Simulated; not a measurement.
# Single-point calculation, with input and output: LiW₃S₈

System: LiW₃S₈ (slab, 12 atoms in the cell).
Method: DFT PBE+D3(BJ), scalar-relativistic, plane waves, PAW, no spin polarisation.

The structure derives from an entry of the Crystallography Open Database. It belongs to a series of runs on one base structure; here: Li in place of W. Figures and captions count atoms from 1; the log counts them from 0 in places.

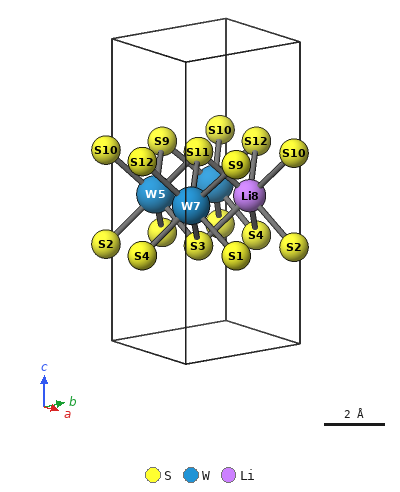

*The structure as given in the input (ball-and-stick view of the cell of the calculation, with the vacuum cut short, seen slightly off an axis; bonded neighbours outside the cell are drawn too; atoms are numbered from 1 in the order of the input). An atom can appear more than once, as a periodic image.*

Near neighbours in the periodic cell (some may lie outside the picture): S has 3 W at 2.43 Å; S has 1 Li at 2.44 Å and 2 W at 2.38 Å; W has 6 S at 2.38 to 2.43 Å; Li has 6 S at 2.44 Å.

## The input
```yaml
crystal:
  lattice:
    - [6.3192031865, 0.0, 0.0]
    - [-3.1596015932, 5.4725904912, 0.0]
    - [0.0, 0.0, 21.1523062589]
  atoms:
    - { symbol: S, position: [0.1666666667, 0.3333333333, 0.4275408726] }
    - { symbol: S, position: [0.1720422381, 0.8360211191, 0.4251847423] }
    - { symbol: S, position: [0.663978881, 0.3279577619, 0.4251847423] }
    - { symbol: S, position: [0.663978881, 0.8360211191, 0.4251847423] }
    - { symbol: W, position: [0.3392644289, 0.1607355711, 0.5000000084] }
    - { symbol: W, position: [0.3392644289, 0.6785288578, 0.5000000084] }
    - { symbol: W, position: [0.8214711422, 0.1607355711, 0.5000000084] }
    - { symbol: Li, position: [0.8333333333, 0.6666666667, 0.5000000142] }
    - { symbol: S, position: [0.1666666667, 0.3333333333, 0.5724591456] }
    - { symbol: S, position: [0.1720422356, 0.8360211178, 0.574815271] }
    - { symbol: S, position: [0.6639788822, 0.3279577644, 0.574815271] }
    - { symbol: S, position: [0.6639788822, 0.8360211178, 0.574815271] }
basis:
  ecutwfc: 420.0
  fft_grid_basis: typed
kpoints:
  mp_grid: { grid: [12, 12, 1] }
hamiltonian:
  xc: pbe
  dispersion: d3bj
  pseudopotentials: { kind: paw }
scf:
  occupations: { method: gaussian, width: 0.05 }
output:
  forces: true
  eigenvalues: true
  band_densities:
    - { e_range: [-2.0, -1.0] }
    - { e_range: [-1.0, -0.5] }
    - { e_range: [-0.5, -0.25] }
    - { e_range: [-0.25, 0.0] }
    - { e_range: [0.0, 0.25] }
    - { e_range: [0.25, 0.5] }
    - { e_range: [0.5, 1.0] }
    - { e_range: [1.0, 1.5] }
  band_residual_tolerance: 1.0e-05
  write_potential: true
  elf: true
  write_density: true
  volumetric_format: npy
efield:
  axis: 3
  dipole_correction: true
  ramp_width: 0.04
checkpoint:
  read: start.run
  write: ck
  compress: false
  write_wavefunctions: false
  write_every: 100000
```

Run on 4 threads of Intel Xeon @ 2.50GHz (Skylake/Cascade Lake), 32 GiB of memory available, shared host.

Command:
```bash
dft run input.yaml --threads 4 --pin off --max-ram 8847MiB --backend cpu --events-out ev --progress --plain --runs-dir out
```

## Log
```
Warning: checkpoint.read: spin treatment differs: saved collinear, current unpolarized; the saved charge density seeds this run and the saved magnetisation is not carried: this deck is unpolarised; the saved density holds an absolute magnetisation of 1.0e-3 μB; saved orbitals and DFT+U occupations are not carried; the saved PAW projector densities are carried summed over spin
Engine: dft, x86_64-unknown-linux-gnu
Pseudopotentials: kind: paw
Pseudopotential: S, paw, valence charge 6, recommended cutoff 420 eV (normal), S.paw
Pseudopotential: W, paw, valence charge 14, recommended cutoff 420 eV (normal), W.paw
Pseudopotential: Li, paw, valence charge 3, recommended cutoff 420 eV (normal), Li.paw
Functional definition: PBE
  parameter kappa = 0.804
  parameter beta = 0.06672455060314922
  exchange = pbe_x(kappa = kappa, mu = beta*pi^2/3)
  correlation = pbe_c(beta = beta)
Crystal: 12 atoms, lattice volume = 731.498 Å³
Basis set: ecut = 420 eV, 14291 PW (Γ), exchange–correlation on 90×90×288 points (8 copies of the dense FFT grid, shifted against one another)
Bands: 59, of which v1, the nominal top of the filled ones, is band 47 counted from 1 (46 counted from 0)
Symmetry: 6 space group operations
k-points: 19 of 144 (time reversal used)
Non-local potential: S, projectors of the file, l = 0: 2, l = 1: 2, l = 2: 2
Non-local potential: W, projectors of the file, l = 0: 3, l = 1: 2, l = 2: 2, l = 3: 1
Non-local potential: Li, projectors of the file, l = 0: 3, l = 1: 2, l = 2: 1
PAW form: soft (Blöchl's): semilocal exchange-correlation on the pseudo side does not see the compensation charge
PAW one-centre angular grid: S, 110 points (default); XC on 64 Gauss nodes
PAW one-centre angular grid: W, 590 points (default); XC on 64 Gauss nodes
PAW one-centre angular grid: Li, 110 points (default); XC on 64 Gauss nodes
Initial density: read from a saved state, or passed on in memory by an earlier SCF of this step, an earlier step, the calling program or the single point that the run made first
Initial wavefunctions: pseudopotential atomic-orbital guess
Functional: x = pbe(κ = 0.804, μ = 0.2195149727645171), c = pbe(β = 0.06672455060314922)
iter 1 solved again at ethr=2.51e-6 eV; its pass at ethr=3.10e-3 eV (dr2=2.33e-3 eV) is discarded
SCF iter   1: F=—  HF=-38584.819497 eV  |F-HF|=—  |Δ(HF+E_count)|=         —  Δρ=4.26e-4  dr2=3.14e-3  ethr=2.51e-6  p=-0.000 e·Å  D=-9.85e-9 V/Å  ΔV_dip=0.00 eV  dr2_dipole=1.10e-12  V_vac-E_F(+/−)=5.49/5.49 eV  ⟨swp⟩=3.4  Hψ=8288  notcnv=0
efield: sawtooth ramp at fractional position 0.9800 (handed on by an earlier solve), width 0.0400; the density the first Hamiltonian is built on has a dipole p = -0.000 e·Å; the dipole correction subtracts the counter field D = -9.85e-9 V/Å, which shifts the + side's vacuum level by +0.00 eV against the − side's; the planar-averaged density in the ramp window peaks in size at 1.0e-6 e/Å³
preconditioner: auto → LDOS  [metal: Δε(μ)=0.008 eV  Ē_g=8.063 eV  σ=0.050 eV  W_gap=0.09  n_scr=78 (ndim 8)  ℏωp=11.2 eV  f_vac=0.675  D(μ)=11.57/eV (n_scr^D=64)  β→1.0]
SCF iter   2: F=—  HF=-38584.819072 eV  |F-HF|=—  |Δ(HF+E_count)|=   4.25e-4  Δρ=1.65e-4  dr2=4.22e-4  ethr=2.51e-6  p=0.000 e·Å  D=9.77e-8 V/Å  ΔV_dip=-0.00 eV  dr2_dipole=1.76e-15  V_vac-E_F(+/−)=5.49/5.49 eV  ⟨swp⟩=1.0  Hψ=1121  notcnv=0
SCF iter   3: F=—  HF=-38584.819104 eV  |F-HF|=—  |Δ(HF+E_count)|=   3.16e-5  Δρ=6.40e-5  dr2=5.75e-5  ethr=4.53e-7  p=-0.000 e·Å  D=-1.03e-7 V/Å  ΔV_dip=0.00 eV  dr2_dipole=7.87e-13  V_vac-E_F(+/−)=5.49/5.49 eV  ⟨swp⟩=2.6  Hψ=1628  notcnv=0
SCF iter   4: F=—  HF=-38584.818982 eV  |F-HF|=—  |Δ(HF+E_count)|=   1.22e-4  Δρ=1.63e-5  dr2=2.80e-6  ethr=6.18e-8  p=0.000 e·Å  D=1.43e-8 V/Å  ΔV_dip=-0.00 eV  dr2_dipole=3.65e-15  V_vac-E_F(+/−)=5.49/5.49 eV  ⟨swp⟩=2.0  Hψ=1692  notcnv=0
SCF iter   5: F=—  HF=-38584.818983 eV  |F-HF|=—  |Δ(HF+E_count)|=   1.13e-6  Δρ=4.05e-6  dr2=1.90e-7  ethr=3.02e-9  p=-0.000 e·Å  D=-1.31e-8 V/Å  ΔV_dip=0.00 eV  dr2_dipole=2.54e-14  V_vac-E_F(+/−)=5.49/5.49 eV  ⟨swp⟩=2.7  Hψ=2104  notcnv=0
SCF iter   6: F=-38584.818984 eV  HF=-38584.818984 eV  |F-HF|=5.43e-8  |Δ(HF+E_count)|=   2.93e-7  Δρ=1.57e-6  dr2=3.93e-8  ethr=1.08e-10  p=0.000 e·Å  D=1.56e-9 V/Å  ΔV_dip=-0.00 eV  dr2_dipole=4.29e-14  V_vac-E_F(+/−)=5.49/5.49 eV  ⟨swp⟩=24.1  Hψ=11358  notcnv=0
SCF 1 converged in 6 iterations: F = -38584.818984 eV  dr2 = 3.93e-8
  greatest PAW one-centre occupation: 1.000 electrons in one spin orbital (limit 2), on the Li atom at site 7 (counted from 0), in its partial waves of l = 0
WARN: The input density's exchange-correlation potential varies sharply where the density is thin. Do not read a vacuum level from v_tot or v_xc, or from such a field of the output density. On a cell that repeats whose density bears no net charge and no dipole along the vacuum's axis use v_es (v_loc + v_h of the components); under efield.dipole_correction with no amplitude use v_es + v_field, which holds any external_charges[].barrier, or the levels of the report's work_function block, which leave it out; under a non-zero efield.amplitude the vacuum is tilted and has no level; on a cell that repeats and bears such a dipole with no correction it is tilted too, and efield.dipole_correction with no amplitude gives each side of its ramp a level where efield: is served; in a cell that repeats whose density bears a net charge (total_charge, or a fill off its count) it is curved and has none; of a slab under crystal.periodic whose density bears no net charge use v_es, which has a level on each side, short of where the two are joined; of another it falls or rises all the way out and has none; of a slab beside external_charges read slab_vacuum_level instead, which it has where they leave it neutral. The grid or the basis barely resolves most such structure, and the values can differ between equally converged runs; as a rule a tighter scf.convergence.dr2_threshold does not remove it. Where the density itself ripples (under the LDA too) a higher basis.ecutwfc lessens it. The files hold the spikes' plane waves up to the density's cutoff. Files: v_tot and the like, and their columns of v_z.tsv (output.write_potential); v_xc and the like, and their columns of v_comp_z.tsv (output.write_potential_components); where files of the output density stand in their place, no point of their own thin density is over the threshold below, and this is of outcome.potential() and, of a run that writes arrays (npy), the arrays of these names. Measured: with its Gaussian average of σ = 0.25 Å subtracted twice, the exchange-correlation potential is over 0.1 eV at 61 of the grid points where the equally averaged density (valence and model cores) is under 1e-3 e/Å³, and 0.140 eV at the most among them, at an averaged density of 3.8e-9 e/Å³. See output.write_potential in the manual, Limitations
SCF converged after 6 iterations
Free energy (F): -38584.818984 eV
Harris-Foulkes:  -38584.818984 eV  (|F-HF|=5.43e-8)
Internal energy: -38584.805323 eV  (E = F + TS)
E sigma→0 (E₀):  -38584.812153 eV
Entropy (-TS):   -0.013661 eV (-1.138 meV/atom)
Fermi energy:    -1.062897 eV
Dipole field:    D = 0.000000 V/Å  (p = 0.000001 e·Å, saw-weighted, corrected)
Work function:   Φ+ = 5.4905 eV   Φ− = 5.4905 eV
Levels:          The Fermi level and band energies are counted from a zero that moves with the ramp; work functions are not
--- Per-component energies (eV) ---
  E_band       = -1716.517505
  E_kinetic    = 2233.006584
  E_local      = -54674.460842  (includes V_loc(G=0)·N_el)
  E_nonlocal   = 196.800902
  E_hartree    = 26193.247129
  E_xc         = -1589.567478
  E_vxc        = -1431.056710  (∫ρ·V_xc dr)
  E_paw        = -30510.617857  (= ΣΔE_a)
  E_vpaw       = -427.294878  (= ΣTr[D̂ρ^β])
  E_aug_tail   = -0.000171  (compensation charges beyond the density's cutoff)
  E_efield     = 0.000000  (sawtooth field / dipole correction)
  E_vefield    = -0.000000  (∫n·V_field dr)
  E_ewald      = 19570.175539
  E_disp       = -3.389128  (pairwise vdW)
  E_smearing   = -0.013661  (= −TS)
  E_closure    = 0.000000  (closes the sum)
  Σ components = -38584.818984   (vs F -38584.818984, Δ=0.00e0)
--- Forces (eV/Å), atoms counted from 1 ---
  atom   1  S      0.00000000     0.00000000     0.00575244
  atom   2  S     -0.00712599    -0.00411419    -0.00169493
  atom   3  S      0.00000000     0.00822839    -0.00169493
  atom   4  S      0.00712599    -0.00411419    -0.00169493
  atom   5  W     -0.03651995     0.02108480    -0.00000046
  atom   6  W     -0.00000000    -0.04216960    -0.00000046
  atom   7  W      0.03651995     0.02108480    -0.00000046
  atom   8  Li     0.00000000     0.00000000    -0.00000082
  atom   9  S      0.00000000     0.00000000    -0.00575266
  atom  10  S     -0.00712602    -0.00411421     0.00169574
  atom  11  S      0.00000000     0.00822841     0.00169574
  atom  12  S      0.00712602    -0.00411421     0.00169574
  max |Σ_I F_I| component: 6.97e-10 eV/Å
--- Band table (eV; the first three rows and the last of 19) ---
  k-point 0: bands = ["-75.7065", "-75.6909", "-75.6909", "-46.0739", "-40.1589", "-40.0992", "-40.0992", "-39.9466", "-39.9362", "-39.8942", "-39.8942", "-39.8270", "-39.8270", "-15.9107", "-14.4222", "-13.9379", "-13.7759", "-13.5717", "-13.5717", "-13.2153", "-13.2153", "-7.7252", "-7.7252", "-7.5269", "-6.9508", "-6.4143", "-6.3773", "-6.3773", "-5.4832", "-5.4832", "-5.2950", "-4.8049", "-4.1195", "-4.1195", "-3.5874", "-3.5874", "-3.4635", "-3.4635", "-3.4516", "-3.3580", "-2.4418", "-2.4418", "-2.1548", "-2.1466", "-1.6909", "-1.6909", "-0.8160", "-0.8160", "-0.2603", "1.1926", "1.7011", "1.7011", "1.8472", "1.8472", "1.8995", "1.8995", "2.4129", "3.3073", "3.3073"]
  k-point 1: bands = ["-75.7063", "-75.6911", "-75.6909", "-46.0739", "-40.1549", "-40.0985", "-40.0968", "-39.9459", "-39.9378", "-39.8949", "-39.8942", "-39.8319", "-39.8279", "-15.8851", "-14.4110", "-13.9646", "-13.7778", "-13.5933", "-13.5765", "-13.2329", "-13.2138", "-7.6823", "-7.6805", "-7.4778", "-6.9191", "-6.4670", "-6.3850", "-6.2559", "-5.4881", "-5.4748", "-5.2927", "-4.8059", "-4.1850", "-4.1014", "-3.6547", "-3.5984", "-3.5665", "-3.4722", "-3.4385", "-3.2188", "-2.6301", "-2.5942", "-2.1892", "-2.1607", "-1.5960", "-1.5654", "-0.9216", "-0.8440", "-0.2832", "1.1662", "1.6176", "1.6627", "1.8165", "1.8436", "1.8536", "1.9480", "2.4453", "3.2568", "3.2837"]
  k-point 2: bands = ["-75.7058", "-75.6916", "-75.6909", "-46.0739", "-40.1439", "-40.0960", "-40.0898", "-39.9439", "-39.9426", "-39.8969", "-39.8942", "-39.8461", "-39.8303", "-15.8098", "-14.3783", "-14.0539", "-13.7841", "-13.6398", "-13.5896", "-13.2814", "-13.2096", "-7.5643", "-7.5521", "-7.3354", "-6.8256", "-6.4792", "-6.4055", "-6.0460", "-5.5046", "-5.4505", "-5.2902", "-4.8061", "-4.3513", "-4.0640", "-3.8426", "-3.6680", "-3.6385", "-3.4843", "-3.3956", "-3.0413", "-3.0036", "-2.9337", "-2.2464", "-2.2309", "-1.4242", "-1.3413", "-1.2068", "-0.9189", "-0.3459", "1.0877", "1.4212", "1.5734", "1.7327", "1.7532", "1.8292", "2.0770", "2.4785", "3.0186", "3.2609"]
  k-point 18: bands = ["-75.7023", "-75.6951", "-75.6909", "-46.0740", "-40.0730", "-40.0690", "-40.0606", "-39.9640", "-39.9322", "-39.9294", "-39.9115", "-39.8943", "-39.8542", "-15.1254", "-14.7509", "-14.1546", "-14.1463", "-13.7801", "-13.6719", "-13.3796", "-13.1333", "-6.8434", "-6.6800", "-6.6733", "-6.2946", "-6.0662", "-6.0383", "-5.6399", "-5.5191", "-5.5022", "-5.1099", "-5.0430", "-4.9024", "-4.8372", "-4.7916", "-4.4682", "-4.0341", "-3.6134", "-3.5714", "-3.3988", "-2.9244", "-2.7362", "-2.5121", "-2.4573", "-2.3784", "-1.5173", "-1.0354", "-0.7755", "-0.4923", "0.3996", "0.6963", "1.0956", "1.1865", "1.6452", "1.7579", "1.8817", "2.1964", "3.0517", "3.2901"]
--- Band densities, each state counted as filled ---
  window                                       electrons  max residual (eV)  cut levels
  e_range: [-2, -1]                             8.569444             3.5e-9           0
  e_range: [-1, -0.5]                           0.611111             2.3e-9           0
  e_range: [-0.5, -0.25]                        1.027778             3.3e-9           0
  e_range: [-0.25, 0]                           2.208333             5.3e-9           0
  e_range: [0, 0.25]                            2.722222             2.2e-6           0
  e_range: [0.25, 0.5]                          1.319444             3.5e-6           0
  e_range: [0.5, 1]                             0.958333             3.3e-6           0
  e_range: [1, 1.5]                             0.027778             2.9e-6           0
```

## File band_densities.tsv
```
# window	n_electrons	max_residual_ev	n_cut_levels
# fermi_ev = -1.062897
# range_zeros_ev = -1.062897
# range_zeros_ev: from where a range's energies are measured, in spin up and in spin down where the run solves two channels
e_range_-2_-1	8.569444	3.503e-9	0
e_range_-1_-0.5	0.611111	2.299e-9	0
e_range_-0.5_-0.25	1.027778	3.268e-9	0
e_range_-0.25_0	2.208333	5.276e-9	0
e_range_0_0.25	2.722222	2.196e-6	0
e_range_0.25_0.5	1.319444	3.527e-6	0
e_range_0.5_1	0.958333	3.315e-6	0
e_range_1_1.5	0.027778	2.916e-6	0
```

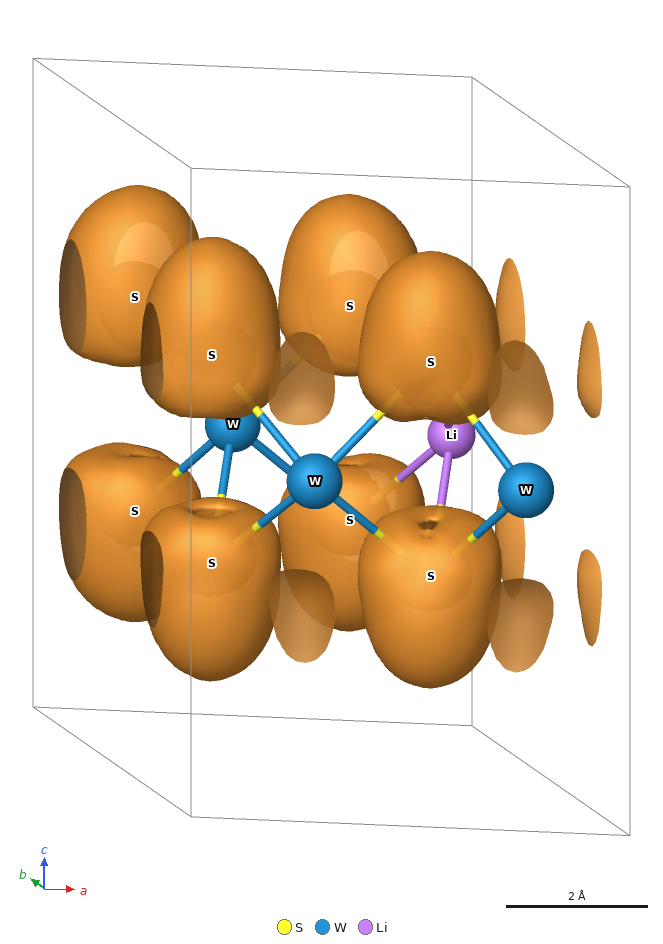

*Isosurface of the electron localisation function at 0.75 (orange), seen slightly off an axis. Core shells and regions of very low density are left out. Sticks mark near contacts.*

Profiles from the grid: W–S (2.38 Å): the ELF is about 0.50 at the midpoint. Li–S (2.44 Å): the ELF is about 0.70 at the midpoint (a polar contact without a shared pair, in a metal). The fields are those of the smooth PAW valence density.

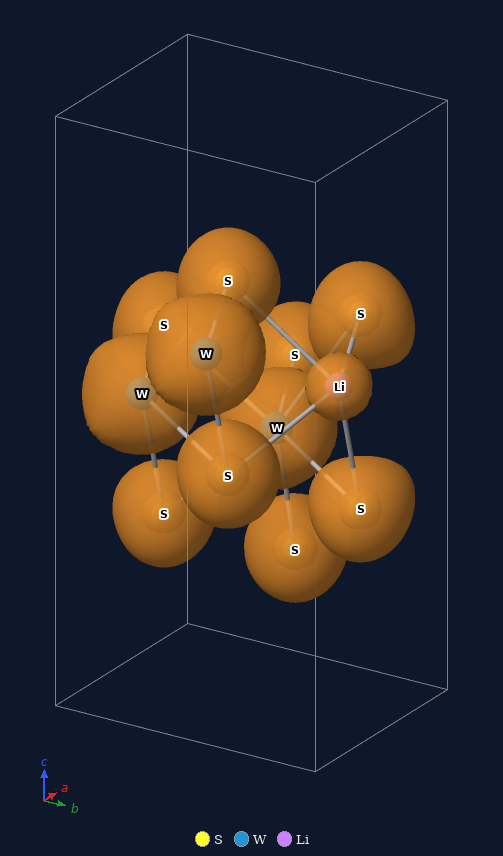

*Isosurface of the valence charge density (pseudo) at 0.8 e/Å³ (orange), seen at an oblique angle. Sticks mark near contacts.*

At this value the density breaks into separate islands; it holds about 55 % of the electrons treated as valence (semicore included). It is pinched off along the W–S (2.38 Å), Li–S (2.44 Å) and W–S (2.43 Å) contacts. On the grid the lowest density along these lines, outside the cores, is 0.67 e/Å³ (W–S, 2.38 Å), 0.15 e/Å³ (Li–S, 2.44 Å) and 0.6 e/Å³ (W–S, 2.43 Å).

## Key numbers

| quantity | value |
| --- | --- |
| outcome | converged |
| electrons treated | 93 |
| free energy | −38584.8190 eV |
| work function, top face | 5.49 eV |
| work function, bottom face | 5.49 eV |
| Fermi energy | −1.063 eV |
| gap on the k-point mesh | none (metallic) |
| work function (upper face) | 5.49 eV |
| largest force (length of the vector) | 0.042 eV/Å |
| wall time | 24 s (CPU time 92 s) |
| peak memory | 1.7 GiB |

## Notes

The program warns: the exchange-correlation potential is rough where the density is thin. Spin–orbit coupling is left out, which matters for W. The cell holds an odd number of electrons but the run has no spin polarisation, so a band is left half filled.
